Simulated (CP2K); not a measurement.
# C2H3F3 (1,1,1-trifluoroethane): wB97X/cc-pVDZ

What is the energy change on altering one bond length of C2H3F3 (1,1,1-trifluoroethane) at wB97X/cc-pVDZ? 

Program for the calculation: CP2K 2026.2.

1 further run of the same task is left out (set aside as unsound or not needed).

**Measured values to compare with.**

From NIST CCCBDB, for the gas: dipole moment 2.32 D.

How close the calculation comes is told below.

### 1 The structure to begin with

C2H3F3: 8 atoms, total charge 0, spin state singlet. SMILES: `CC(F)(F)F`. The coordinates come from a PBE0-D4/def2-TZVP relaxation.

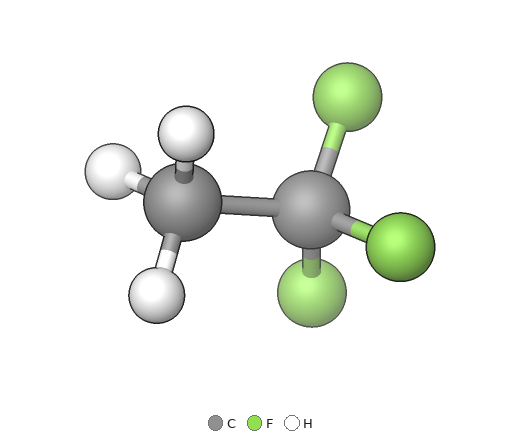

Viewed from a chosen angle; carbon grey, fluorine green, hydrogen white.

### 2 A single-point energy at wB97X/cc-pVDZ

gas.inp

```
&FORCE_EVAL
  METHOD Quickstep
  &DFT
    BASIS_SET_FILE_NAME ./cc_pvdz.basis
    POTENTIAL_FILE_NAME POTENTIAL
    &QS
      METHOD GAPW
      EPS_DEFAULT 1.0E-10
    &END QS
    &MGRID
      CUTOFF 280
      REL_CUTOFF 50
      NGRIDS 4
    &END MGRID
    &POISSON
      PERIODIC NONE
      POISSON_SOLVER MULTIPOLE
    &END POISSON
    &SCF
      SCF_GUESS ATOMIC
      EPS_SCF 1.0E-07
      MAX_SCF 150
      ADDED_MOS 10
      &DIAGONALIZATION
        ALGORITHM STANDARD
      &END DIAGONALIZATION
      &MIXING
        METHOD DIRECT_P_MIXING
        ALPHA 0.4
      &END MIXING
    &END SCF
    &XC
      &XC_FUNCTIONAL
        &HYB_GGA_XC_WB97X
        &END HYB_GGA_XC_WB97X
      &END XC_FUNCTIONAL
      &HF
        FRACTION 1.0
        &SCREENING
          EPS_SCHWARZ 1.0E-10
        &END SCREENING
        &INTERACTION_POTENTIAL
          POTENTIAL_TYPE MIX_CL
          SCALE_COULOMB 0.157706
          SCALE_LONGRANGE 0.842294
          OMEGA 0.3
        &END INTERACTION_POTENTIAL
        &MEMORY
          MAX_MEMORY 1050
        &END MEMORY
      &END HF
    &END XC
    &PRINT
      &MOMENTS
        PERIODIC F
        REFERENCE COM
        MAX_MOMENT 1
      &END MOMENTS
      &MO ON
        ENERGIES T
        OCCUPATION_NUMBERS T
        NDIGITS 6
        &EACH
          QS_SCF 0
        &END EACH
        ADD_LAST NUMERIC
      &END MO
      &LOWDIN ON
      &END LOWDIN
      &HIRSHFELD OFF
      &END HIRSHFELD
      &MO_MOLDEN ON
        NDIGITS 8
      &END MO_MOLDEN
    &END PRINT
  &END DFT
  &SUBSYS
    &CELL
      ABC 10.2 9.6 10.1
      PERIODIC NONE
    &END CELL
    &COORD
      SCALED T
      C    0.43083333   0.47454688   0.55622772
      C    0.54583333   0.50073437   0.46759406
      F    0.65712745   0.44949479   0.51884158
      F    0.52991176   0.44155729   0.34838614
      F    0.56510784   0.63723438   0.44717822
      H    0.44787255   0.52426562   0.65161386
      H    0.41881373   0.36276562   0.57005941
      H    0.34287255   0.51773438   0.51093069
    &END COORD
    &KIND C
      BASIS_SET cc-pVDZ
      POTENTIAL ALL
      LEBEDEV_GRID 194
      RADIAL_GRID 100
    &END KIND
    &KIND F
      BASIS_SET cc-pVDZ
      POTENTIAL ALL
      LEBEDEV_GRID 194
      RADIAL_GRID 100
    &END KIND
    &KIND H
      BASIS_SET cc-pVDZ
      POTENTIAL ALL
      LEBEDEV_GRID 194
      RADIAL_GRID 100
    &END KIND
  &END SUBSYS
&END FORCE_EVAL
&GLOBAL
  PROJECT_NAME gas
  RUN_TYPE ENERGY
  PRINT_LEVEL MEDIUM
&END GLOBAL
```

The run is started by

```sh
$ OMP_NUM_THREADS=1 cp2k.psmp gas.inp > gas.out
```

The program printed:

```text
CP2K| version string:                                       CP2K version 2026.2
[...]
 GLOBAL| Method name                                                        CP2K
[...]
 GLOBAL| Run type                                                         ENERGY
[...]
 DFT| Spin restricted Kohn-Sham (RKS) calculation                            RKS
 DFT| Multiplicity                                                             1
[...]
 DFT| Charge                                                                   0
[...]
 FUNCTIONAL| HYB_GGA_XC_WB97X:
[...]
 QS| Method:                                                                GAPW
[...]
 QS| Density cutoff [a.u.]:                                                140.0
[...]
 QS| Relative density cutoff [a.u.]:                                        25.0
[...]
                             - Atoms:                                          8
[...]
                             - Spherical basis functions:                     85
[...]
 Number of electrons:                                                         42
[...]
     1 P_Mix/Diag. 0.40E+00    5.2     0.88206695      -378.4538879292 -3.78E+02
[...]
    16 DIIS/Diag.  0.12E-07    1.0     0.00000003      -377.5004049469 -5.68E-13
  *** SCF run converged in    16 steps ***
[...]
  Overlap energy of the core charge distribution:               0.00000286724635
  Self energy of the core charge distribution:               -376.14708416910514
  Core Hamiltonian energy:                                    -27.08267966385658
  Hartree energy:                                              84.45857214343279
  Exchange-correlation energy:                                 -9.23743778196413
  Hartree-Fock Exchange energy:                               -12.24089045283297
[...]
                     Mulliken Population Analysis
 #  Atom  Element  Kind  Atomic population                           Net charge
       1     C        1          6.076345                             -0.076345
       2     C        1          5.618125                              0.381875
       3     F        2          9.165709                             -0.165709
       4     F        2          9.165742                             -0.165742
       5     F        2          9.165558                             -0.165558
       6     H        3          0.936177                              0.063823
       7     H        3          0.936285                              0.063715
       8     H        3          0.936060                              0.063940
 # Total charge                             42.000000                  0.000000
[...]
  Dipole moment [Debye]
    X= -0.1700754E+01 Y= -0.3643319E+00 Z=  0.1298185E+01  Total=      2.1703885
 ENERGY| Total FORCE_EVAL ( QS ) energy [hartree]           -377.500404946916660
[...]
```

Run time: 21 s. Hardware: 1 thread of Arm Neoverse V1, shared host; peak memory 0.61 GiB.

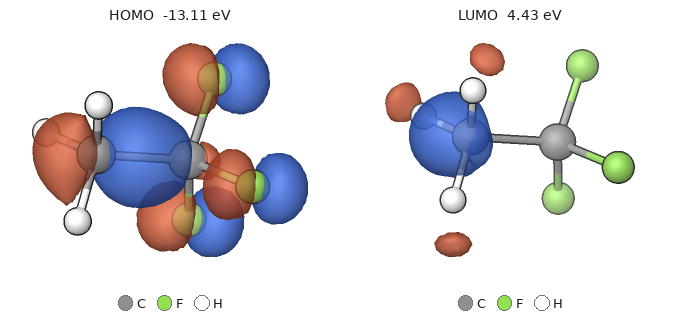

Frontier orbitals of this run, surfaces at ±0.2 Å^-3/2.

### 3 The distorted shape, same level

molecule.xyz

```xyz
8

C     -1.201938    -0.267208     0.919129
C      0.557600     0.109900    -0.423700
F      1.692800    -0.382000     0.093900
F      0.395200    -0.458200    -1.627700
F      0.754200     1.420300    -0.629900
H     -1.028138     0.210092     1.882529
H     -1.324538    -1.340308     1.058829
H     -2.099138     0.147392     0.461629
```

calc.inp

```
&FORCE_EVAL
   METHOD Quickstep
   &DFT
      BASIS_SET_FILE_NAME ./cc_pvdz.basis
      POTENTIAL_FILE_NAME POTENTIAL
      &QS
         METHOD GAPW
         EPS_DEFAULT 1.0E-10
      &END QS
      &MGRID
         CUTOFF 280
         REL_CUTOFF 50
         NGRIDS 4
      &END MGRID
      &POISSON
         PERIODIC NONE
         POISSON_SOLVER MULTIPOLE
      &END POISSON
      &SCF
         SCF_GUESS ATOMIC
         EPS_SCF 1.0E-06
         MAX_SCF 30
         &OT
            MINIMIZER DIIS
            PRECONDITIONER FULL_SINGLE_INVERSE
         &END OT
         &OUTER_SCF
            EPS_SCF 1.0E-06
            MAX_SCF 5
         &END OUTER_SCF
      &END SCF
      &XC
         &XC_FUNCTIONAL
            &HYB_GGA_XC_WB97X
            &END HYB_GGA_XC_WB97X
         &END XC_FUNCTIONAL
         &HF
            FRACTION 1.0
            &SCREENING
               EPS_SCHWARZ 1.0E-10
            &END SCREENING
            &INTERACTION_POTENTIAL
               POTENTIAL_TYPE MIX_CL
               SCALE_COULOMB 0.157706
               SCALE_LONGRANGE 0.842294
               OMEGA 0.3
            &END INTERACTION_POTENTIAL
            &MEMORY
               MAX_MEMORY 1050
            &END MEMORY
         &END HF
      &END XC
      &PRINT
         &MOMENTS
            PERIODIC F
            REFERENCE COM
            MAX_MOMENT 1
         &END MOMENTS
         &MO_CUBES
            NLUMO 5
            NHOMO -1
            WRITE_CUBE F
         &END MO_CUBES
         &LOWDIN ON
         &END LOWDIN
         &HIRSHFELD OFF
         &END HIRSHFELD
      &END PRINT
   &END DFT
   &SUBSYS
      &CELL
         ABC 10.8 9.8 10.5
         PERIODIC NONE
      &END CELL
      &TOPOLOGY
         COORD_FILE_NAME molecule.xyz
         COORD_FILE_FORMAT XYZ
         &CENTER_COORDINATES
         &END CENTER_COORDINATES
      &END TOPOLOGY
      &KIND C
         BASIS_SET cc-pVDZ
         POTENTIAL ALL
         LEBEDEV_GRID 194
         RADIAL_GRID 100
      &END KIND
      &KIND F
         BASIS_SET cc-pVDZ
         POTENTIAL ALL
         LEBEDEV_GRID 194
         RADIAL_GRID 100
      &END KIND
      &KIND H
         BASIS_SET cc-pVDZ
         POTENTIAL ALL
         LEBEDEV_GRID 194
         RADIAL_GRID 100
      &END KIND
   &END SUBSYS
&END FORCE_EVAL

&GLOBAL
   PROJECT_NAME calc
   RUN_TYPE ENERGY
   PRINT_LEVEL MEDIUM
&END GLOBAL
```

The run is started by

```sh
$ OMP_NUM_THREADS=1 cp2k.psmp calc.inp > calc.out
```

The program printed (excerpt; [...] marks lines left out):

```text
CP2K| version string:                                       CP2K version 2026.2
[...]
 GLOBAL| Method name                                                        CP2K
[...]
 GLOBAL| Run type                                                         ENERGY
[...]
 DFT| Spin restricted Kohn-Sham (RKS) calculation                            RKS
 DFT| Multiplicity                                                             1
[...]
 DFT| Charge                                                                   0
[...]
 FUNCTIONAL| HYB_GGA_XC_WB97X:
[...]
 QS| Method:                                                                GAPW
[...]
 QS| Density cutoff [a.u.]:                                                140.0
[...]
 QS| Relative density cutoff [a.u.]:                                        25.0
[...]
                             - Atoms:                                          8
[...]
                             - Spherical basis functions:                     85
[...]
 Number of electrons:                                                         42
[...]
     1 OT DIIS     0.80E-01    4.9     0.53110752      -363.4982182994 -3.63E+02
[...]
     5 OT DIIS     0.80E-01    1.2     0.00000076      -377.3895627955 -1.42E-11
  *** SCF run converged in     5 steps ***
[...]
  Overlap energy of the core charge distribution:               0.00000274226791
  Self energy of the core charge distribution:               -376.14708416910514
  Core Hamiltonian energy:                                    -27.62146696068271
  Hartree energy:                                              85.00748782853232
  Exchange-correlation energy:                                 -9.09212599331139
  Hartree-Fock Exchange energy:                               -12.18344754016958
[...]
                     Mulliken Population Analysis
 #  Atom  Element  Kind  Atomic population                           Net charge
       1     C        1          6.177948                             -0.177948
       2     C        1          5.619649                              0.380351
       3     F        2          9.144008                             -0.144008
       4     F        2          9.143943                             -0.143943
[...]
  Dipole moment [Debye]
    X= -0.1633806E+01 Y= -0.3498815E+00 Z=  0.1247611E+01  Total=      2.0852511
[...]
 HOMO - LUMO gap [eV] :   11.796860
 ENERGY| Total FORCE_EVAL ( QS ) energy [hartree]           -377.389562795489667
[...]
```

Wall time 2 min (1 thread of Arm Neoverse V1, shared host); peak memory 0.66 GiB.

### 4 Outcome

Level: wB97X/cc-pVDZ.

| quantity | value |
| --- | --- |
| first shape: total energy | -377.50040 Eh |
| first shape: dipole moment | 2.17 D |
| first shape: HOMO energy | -13.11 eV |
| first shape: LUMO energy | 4.42 eV |
| first shape: HOMO–LUMO gap | 17.53 eV |
| distorted shape: total energy | -377.38956 Eh |
| distorted shape: dipole moment | 2.09 D |
| distorted shape: HOMO energy | -10.75 eV |
| distorted shape: LUMO energy | 1.05 eV |
| distorted shape: HOMO–LUMO gap | 11.80 eV |
| energy change with the C1–C2 bond stretched from 1.497 to 2.245 Å | 3.016 eV |

In words: With the C1–C2 bond stretched from 1.497 to 2.245 Å the energy rises by 3.02 eV (291 kJ/mol). The first shape isn't relaxed at this level, so the change isn't measured from a minimum. The measured dipole moment is 2.32 D (NIST CCCBDB); the computed value is 0.15 D (6 %) too low.
